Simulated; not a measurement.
**GdSn3: parallel and opposed starts**

Wanted: the moments of GdSn3 and the energy of each order that was tried.

Program: an electronic-structure code. Level of theory: PBEsol with U = 6 eV on Gd f; plane-wave spin-polarised DFT, collinear, default PAW files, self-consistent single point. Results are calculated unless marked as measured.

### Step 1. The structure

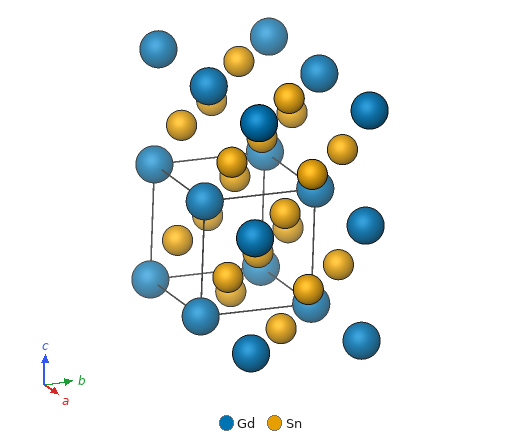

The cell as given, slightly off an axis (gadolinium blue, tin orange). 2×1×2 cells are drawn. Some periodic images of atoms are drawn too.

Structure file:

```cif
data_structure
_symmetry_space_group_name_H-M 'Pm-3m'
_symmetry_Int_Tables_number 221
_cell_length_a 4.6700
_cell_length_b 4.6700
_cell_length_c 4.6700
_cell_angle_alpha 90.000
_cell_angle_beta 90.000
_cell_angle_gamma 90.000
_cell_volume 101.85
loop_
_atom_site_label
_atom_site_type_symbol
_atom_site_symmetry_multiplicity
_atom_site_Wyckoff_symbol
_atom_site_fract_x
_atom_site_fract_y
_atom_site_fract_z
_atom_site_occupancy
Gd1 Gd 1 a 0.00000 0.00000 0.00000 1
Sn1 Sn 3 c 0.00000 0.50000 0.50000 1
```

### Step 2. Start 1: ferro +

A self-consistent run from these starting moments shows which magnetic state they lead to.

All moments start parallel, the simplest order.

input.yaml reads:

```yaml
crystal:
  lattice:
    - [4.67, 0.0, 0.0]
    - [0.0, 4.67, 0.0]
    - [0.0, 0.0, 4.67]
  atoms:
    - { symbol: Gd, position: [0.0, 0.0, 0.0], spin: 7.0 }
    - { symbol: Sn, position: [0.0, 0.5, 0.5] }
    - { symbol: Sn, position: [0.5, 0.0, 0.5] }
    - { symbol: Sn, position: [0.5, 0.5, 0.0] }
magnetization:
  spin_polarized: true
kpoints:
  mp_grid: { grid: [8, 8, 8] }
hamiltonian:
  xc: pbesol
  hubbard:
    sites: [{ species: Gd, l: f, u_eff: 6.0 }]
    projectors: ortho-atomic
scf:
  occupations: { method: fermi_dirac, width: 0.1 }
  lower_state_search: "off"
checkpoint:
  write: ground.run
  compress: false
  write_wavefunctions: false
  write_every: 100000
```

The run is started by

```
$ dft run input.yaml --threads 4 --pin off --max-ram 8192MiB --backend cpu --events-out ev --progress --plain --runs-dir out
```

Numbers of over 12 decimals in the logs are rounded to 6 here.

Log:

```text
Engine: dft, aarch64-unknown-linux-gnu
Pseudopotentials: kind: paw
Pseudopotential: Gd, paw, valence charge 18, recommended cutoff 420 eV (normal), Gd.paw
Pseudopotential: Sn, paw, valence charge 14, recommended cutoff 420 eV (normal), Sn.paw
Functional definition: PBEsol
  exchange = pbesol_x
  correlation = pbesol_c
Crystal: 4 atoms, lattice volume = 101.848 Å³
Basis set: ecut = 420 eV, 1935 PW (Γ)
Bands: 41, of which v1, the nominal top of the filled ones, is band 30 counted from 1 (29 counted from 0)
Symmetry: 48 space group operations
Space group: Pm-3m (ITA 221), of the structure as read, at distance tolerance 4.7e-5 Å
Magnetic group: BNS 221.92 (UNI 1594), of the structure as read, at distance tolerance 4.7e-5 Å
k-points: 35 of 512
Non-local potential: Gd, projectors of the file, l = 0: 3, l = 1: 2, l = 2: 2, l = 3: 3
Non-local potential: Sn, projectors of the file, l = 0: 2, l = 1: 2, l = 2: 2, l = 3: 2
PAW form: soft (Blöchl's): semilocal exchange-correlation on the pseudo side does not see the compensation charge
PAW frozen core: Gd, regenerated for the run's functional, and the local potential with it (the file was generated under x = pbe(κ = 0.804, μ = 0.219515), c = pbe(β = 0.066725))
PAW frozen core: Sn, regenerated for the run's functional, and the local potential with it (the file was generated under x = pbe(κ = 0.804, μ = 0.219515), c = pbe(β = 0.066725))
PAW one-centre angular grid: Gd, 590 points (default); XC on 64 Gauss nodes
PAW one-centre angular grid: Sn, 590 points (default); XC on 64 Gauss nodes
Initial density: superposition of atomic densities (chi_scale 0.1, normalization cell, long waves kept (reshape's long-wave potential 0.00 eV rms))
Starting moments: Σ|m| = 7 μB on 1 of 4 sites
Initial wavefunctions: pseudopotential atomic-orbital guess
Functional: x = pbesol(κ = 0.804, μ = 0.123457), c = pbesol(β = 0.046)
SCF iter   1: F=—  HF=-27077.177965 eV  |F-HF|=—  |Δ(HF+E_count)|=         —  Δρ=1.66e-1 (↑1.40e-1 ↓1.66e-1)  dr2=3.03e0  dr2_m=2.16e1  M=7.631 μB ∫|m|=7.788 μB  β_m=1.00  ethr=3.10e-3  ⟨swp⟩=7.5  Hψ=11794  notcnv=0
preconditioner: auto → Kerker (q_TF=auto, 2.498 Å⁻¹)  [metal: Δε(μ)=0.022 eV  Ē_g=16.715 eV  σ=0.100 eV  W_gap=0.05  n_scr=26 (ndim 8)  ℏωp=28.0 eV  f_vac=0.000  D(μ)=1.90/eV (n_scr^D=6)]
spin=Collinear: Kerker preconditioning applied to the charge; magnetization (m = ρ↑ − ρ↓) channel mixes plain (no charge-response kernel on spin).
SCF iter   2: F=—  HF=-27072.997912 eV  |F-HF|=—  |Δ(HF+E_count)|=    4.18e0  Δρ=2.25e-2 (↑1.16e-2 ↓2.25e-2)  dr2=1.59e0  dr2_m=9.58e-2  M=7.338 μB ∫|m|=7.496 μB  β_m=0.30  ethr=3.10e-3  ⟨swp⟩=2.0  Hψ=6286  notcnv=0  defer=17
SCF iter   3: F=—  HF=-27076.413900 eV  |F-HF|=—  |Δ(HF+E_count)|=    3.42e0  Δρ=1.21e-2 (↑1.21e-2 ↓1.12e-2)  dr2=7.63e-2  dr2_m=1.13e-1  M=7.240 μB ∫|m|=7.383 μB  β_m=0.30  ethr=2.65e-3  ⟨swp⟩=3.1  Hψ=5937  notcnv=0  defer=17
SCF iter   4: F=—  HF=-27077.877625 eV  |F-HF|=—  |Δ(HF+E_count)|=    1.46e0  Δρ=8.98e-3 (↑8.98e-3 ↓7.14e-3)  dr2=1.85e-2  dr2_m=5.75e-2  M=7.211 μB ∫|m|=7.346 μB  β_m=0.30  ethr=1.27e-4  ⟨swp⟩=2.5  Hψ=6469  notcnv=0  defer=12
SCF iter   5: F=—  HF=-27078.561522 eV  |F-HF|=—  |Δ(HF+E_count)|=   6.84e-1  Δρ=5.94e-3 (↑5.94e-3 ↓4.56e-3)  dr2=6.49e-3  dr2_m=2.48e-2  M=7.198 μB ∫|m|=7.328 μB  β_m=0.30  ethr=3.09e-5  ⟨swp⟩=2.2  Hψ=5336  notcnv=0  defer=12
SCF iter   6: F=—  HF=-27078.898453 eV  |F-HF|=—  |Δ(HF+E_count)|=   3.37e-1  Δρ=3.98e-3 (↑3.98e-3 ↓3.07e-3)  dr2=1.28e-3  dr2_m=1.13e-2  M=7.188 μB ∫|m|=7.315 μB  β_m=0.30  ethr=1.08e-5  ⟨swp⟩=2.2  Hψ=5348  notcnv=0  defer=10
SCF iter   7: F=—  HF=-27079.064712 eV  |F-HF|=—  |Δ(HF+E_count)|=   1.66e-1  Δρ=2.42e-3 (↑2.42e-3 ↓2.21e-3)  dr2=1.65e-4  dr2_m=4.96e-3  M=7.180 μB ∫|m|=7.304 μB  β_m=0.30  ethr=2.13e-6  ⟨swp⟩=2.1  Hψ=5553  notcnv=0  defer=10
SCF iter   8: F=—  HF=-27079.147589 eV  |F-HF|=—  |Δ(HF+E_count)|=   8.29e-2  Δρ=1.54e-3 (↑1.54e-3 ↓1.54e-3)  dr2=5.16e-5  dr2_m=2.20e-3  M=7.174 μB ∫|m|=7.295 μB  β_m=0.30  ethr=2.75e-7  ⟨swp⟩=2.2  Hψ=5401  notcnv=0  defer=10
Mixer restart at iter 8: flushing history
spin-set hold released at iteration 8 (site moments contracting): the magnetisation degrees of freedom join the quasi-Newton model from the next iteration; the mixer history was flushed
SCF iter   9: F=—  HF=-27079.188992 eV  |F-HF|=—  |Δ(HF+E_count)|=   4.14e-2  Δρ=1.08e-3 (↑1.08e-3 ↓1.03e-3)  dr2=4.26e-5  dr2_m=1.02e-3  M=7.169 μB ∫|m|=7.288 μB  β_m=0.65  ethr=8.59e-8  ⟨swp⟩=2.4  Hψ=5411  notcnv=0  defer=10
SCF iter  10: F=—  HF=-27079.230500 eV  |F-HF|=—  |Δ(HF+E_count)|=   4.15e-2  Δρ=3.48e-4 (↑3.48e-4 ↓9.35e-5)  dr2=1.05e-4  dr2_m=4.28e-5  M=7.155 μB ∫|m|=7.268 μB  β_m=0.66  ethr=7.10e-8  ⟨swp⟩=3.2  Hψ=7036  notcnv=0  defer=10
SCF iter  11: F=—  HF=-27079.230481 eV  |F-HF|=—  |Δ(HF+E_count)|=   1.87e-5  Δρ=6.77e-5 (↑6.77e-5 ↓5.83e-5)  dr2=5.30e-6  dr2_m=3.15e-6  M=7.155 μB ∫|m|=7.267 μB  β_m=0.69  ethr=7.10e-8  ⟨swp⟩=2.1  Hψ=5009  notcnv=0  defer=10
SCF iter  12: F=—  HF=-27079.230480 eV  |F-HF|=—  |Δ(HF+E_count)|=   7.16e-7  Δρ=5.54e-5 (↑5.54e-5 ↓1.81e-5)  dr2=5.55e-6  dr2_m=8.14e-7  M=7.154 μB ∫|m|=7.266 μB  β_m=0.72  ethr=8.84e-9  ⟨swp⟩=2.0  Hψ=5002  notcnv=0  defer=10
SCF iter  13: F=—  HF=-27079.230480 eV  |F-HF|=—  |Δ(HF+E_count)|=   6.45e-7  Δρ=2.12e-5 (↑2.12e-5 ↓7.86e-6)  dr2=9.23e-7  dr2_m=1.27e-7  M=7.154 μB ∫|m|=7.265 μB  β_m=0.86  ethr=8.84e-9  ⟨swp⟩=2.0  Hψ=4310  notcnv=0  defer=10
iter 14 met the thresholds in force, and the SCF goes on: an eigenvalue changes by 1.05 meV, over its tolerance of 0.50 meV (output.eigenvalues, Limitations)
SCF iter  14: F=-27079.230480 eV  HF=-27079.230480 eV  |F-HF|=2.85e-8  |Δ(HF+E_count)|=   1.47e-7  Δρ=3.98e-6 (↑3.98e-6 ↓2.22e-6)  dr2=3.80e-8  dr2_m=5.25e-9  M=7.154 μB ∫|m|=7.265 μB  β_m=0.93  ethr=1.67e-10  ⟨swp⟩=1.5  Hψ=8249  notcnv=0
SCF iter  15: F=-27079.230480 eV  HF=-27079.230480 eV  |F-HF|=6.95e-10  |Δ(HF+E_count)|=   6.17e-9  Δρ=6.06e-7 (↑6.06e-7 ↓4.77e-7)  dr2=1.89e-9  dr2_m=4.05e-11  M=7.154 μB ∫|m|=7.265 μB  ethr=6.33e-11  ⟨swp⟩=1.0  Hψ=8147  notcnv=0
SCF 1 converged in 15 iterations: F = -27079.230480 eV  dr2 = 1.89e-9
  greatest PAW one-centre occupation: 0.998 electrons in one spin orbital (limit 2), on the Gd atom at site 0 (counted from 0), in its partial waves of l = 0
SCF converged after 15 iterations
an eigenvalue changed by more than its tolerance at an iteration that met the thresholds in force, so the SCF went on 1 time: the last check found none over its tolerance
Magnetization: 7.1538 μB (33.5769 up, 26.4231 down)
Absolute magnetization: 7.2653 μB (∫|ρ↑−ρ↓|, with the PAW one-centre terms)
Spin contamination: 0.0668 ħ² per cell (⟨S²⟩ above its minimum at these occupations)
Per-site moments (μB) at R_I (Å): [(7.117253, 1.362153), (-0.011515, 1.362153), (-0.011515, 1.362153), (-0.011515, 1.362153)]
Free energy (F): -27079.230480 eV
Harris-Foulkes:  -27079.230480 eV  (|F-HF|=6.95e-10)
Internal energy: -27079.162479 eV  (E = F + TS)
E sigma→0 (E₀):  -27079.196479 eV
Entropy (-TS):   -0.068001 eV (-17.000 meV/atom)
Fermi energy:    13.114773 eV
--- Per-component energies (eV) ---
  E_band       = -205.610193
  E_kinetic    = 969.373038
  E_local      = -4224.636603  (includes V_loc(G=0)·N_el)
  E_nonlocal   = 196.182459
  E_hartree    = 2294.236322
  E_xc         = -1372.847744
  E_vxc        = -547.670257  (∫ρ·V_xc dr)
  E_hubbard    = 0.115220  (on-site DFT+U / exact-exchange correction)
  E_vhub       = -20.845229  (the Hubbard potential's part of the band-sum identity)
  E_paw        = -18539.678452  (= ΣΔE_a)
  E_vpaw       = -1166.486720  (= ΣTr[D̂ρ^β])
  E_aug_tail   = -0.000001  (compensation charges beyond the density's cutoff)
  E_ewald      = -6403.422407
  E_core_change = 1.515690  (= ΣΔE_core)
  E_smearing   = -0.068001  (= −TS)
  E_closure    = 0.000000  (closes the sum)
  Σ components = -27079.230480   (vs F -27079.230480, Δ=0.00e0)
Occupation matrices written to <dir>
```

Elapsed: 7.8 s, on 4 threads of Arm Neoverse V1, shared host; peak memory 0.6 GiB.

The column dr2 measures how far the density is from self-consistency, as an energy; F and HF (Harris–Foulkes) agree once it is small.

Site moment by atom:

```
atom  site moment (μB)
 Gd1              7.12
 Sn2             -0.01
 Sn3             -0.01
 Sn4             -0.01
```

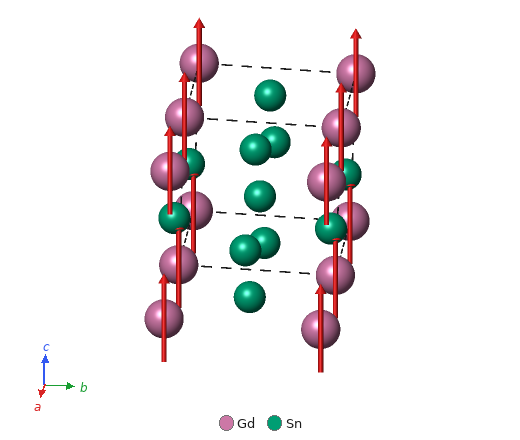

Site moment as arrows, the longest 7.12 μB. Up and down stand for the sign. Arrows give size and sign along the axis of quantisation, drawn up and down the page. 2×1×1 cells are drawn. Some periodic images of atoms are drawn too.

The run ends ferromagnetic, with moments up to 7.12 μB.

### Step 3. Order 2, typed as antiferro q=(1/2,1/2,1/2) +−

Wavevectors q are in fractions of the reciprocal vectors of the first cell as typed.

Now an order with opposed moments, at the same cutoff and smearing.

The cell is doubled to 8 atoms to hold this order.

input.yaml, the sections that differ from step 2:

```yaml
crystal:
  lattice:
    - [9.34, 0.0, 0.0]
    - [4.67, 4.67, 0.0]
    - [4.67, 0.0, 4.67]
  atoms:
    - { symbol: Gd, position: [0.0, 0.0, 0.0], spin: 7.0 }
    - { symbol: Gd, position: [0.5, 0.0, 0.0], spin: -7.0 }
    - { symbol: Sn, position: [0.5, 0.5, 0.5] }
    - { symbol: Sn, position: [0.0, 0.5, 0.5] }
    - { symbol: Sn, position: [0.0, 0.0, 0.5] }
    - { symbol: Sn, position: [0.5, 0.0, 0.5] }
    - { symbol: Sn, position: [0.0, 0.5, 0.0] }
    - { symbol: Sn, position: [0.5, 0.5, 0.0] }
kpoints:
  mp_grid: { grid: [4, 8, 8] }
# magnetization, hamiltonian, scf, checkpoint: as in step 2
```

Log:

```text
[...]
Crystal: 8 atoms, lattice volume = 203.695 Å³
Basis set: ecut = 420 eV, 3943 PW (Γ)
Bands: 81, of which v1, the nominal top of the filled ones, is band 60 counted from 1 (59 counted from 0)
Symmetry: 48 space group operations
[...]
k-points: 19 of 256
[...]
Starting moments: Σ|m| = 14 μB on 2 of 8 sites
Starting magnetic order: antiferromagnet; a translation exchanges its spin sublattices: spin-degenerate at every k-point
[...]
SCF iter   1: F=—  HF=-54154.485474 eV  |F-HF|=—  |Δ(HF+E_count)|=         —  Δρ=1.53e-1 (↑1.53e-1 ↓1.53e-1)  dr2=6.15e0  dr2_m=4.31e1  M=0.000 μB ∫|m|=15.751 μB  β_m=1.00  ethr=3.10e-3  ⟨swp⟩=6.5  Hψ=6233  notcnv=0  defer=2
[...]
SCF iter  14: F=-54158.472336 eV  HF=-54158.472336 eV  |F-HF|=3.60e-8  |Δ(HF+E_count)|=   3.11e-7  Δρ=3.82e-6 (↑3.82e-6 ↓3.82e-6)  dr2=8.55e-8  dr2_m=1.78e-8  M=0.000 μB ∫|m|=14.615 μB  ethr=8.33e-11  ⟨swp⟩=2.1  Hψ=4668  notcnv=0
SCF 1 converged in 14 iterations: F = -54158.472336 eV  dr2 = 8.55e-8
[...]
SCF converged after 14 iterations
Magnetization: 0.0000 μB (60.0000 up, 60.0000 down)
Absolute magnetization: 14.6153 μB (∫|ρ↑−ρ↓|, with the PAW one-centre terms)
[...]
Per-site moments (μB) at R_I (Å): [(7.140596, 1.362153), (-7.140596, 1.362153), (4.973052544113699e-16, 1.362153), (-4.973052544113699e-16, 1.362153), (7.700985455839878e-16, 1.362153), (-7.700985455839878e-16, 1.362153), (7.689426113375116e-16, 1.362153), (-7.689426113375116e-16, 1.362153)]
Free energy (F): -54158.472336 eV
[...]
Internal energy: -54158.333191 eV  (E = F + TS)
E sigma→0 (E₀):  -54158.402763 eV
Entropy (-TS):   -0.139146 eV (-17.393 meV/atom)
Fermi energy:    13.114879 eV
[...]
Occupation matrices written to <dir>
```

Wall time 9.4 s (4 threads); peak memory 1.1 GiB.

Site moment by atom:

```
atom  site moment (μB)
 Gd1              7.14
 Gd2             -7.14
 Sn3              0.00
 Sn4              0.00
 Sn5              0.00
 Sn6              0.00
 Sn7              0.00
 Sn8              0.00
```

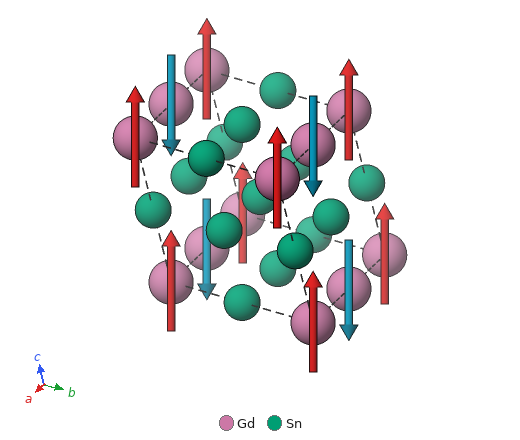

Site moment as arrows, the longest 7.14 μB. Up and down stand for the sign. Arrows give size and sign along the axis of quantisation, drawn up and down the page. The two directions have two colours. Some periodic images of atoms are drawn too.

The run ends antiferromagnetic, with moments up to 7.14 μB, 1.42 meV an atom below the first run in free energy.

[end of part 1 of 2]

[Logs and program files are shortened in this print: banners, set-up blocks, solver, clock and traceback lines can be left out without a mark of their own.]

[Logs are printed without paths, hosts, clocks, repeated set-up lines and the standing remarks that a program may print on its own settings, such as how far it seeks lower states.]

[Hosts, paths, dates, database ids (printed as entryN), source tags and the programs' standing remarks are cut or masked in the printed files.]

[Where a cell is said to come from a database of computed structures, the database is the Materials Project.]
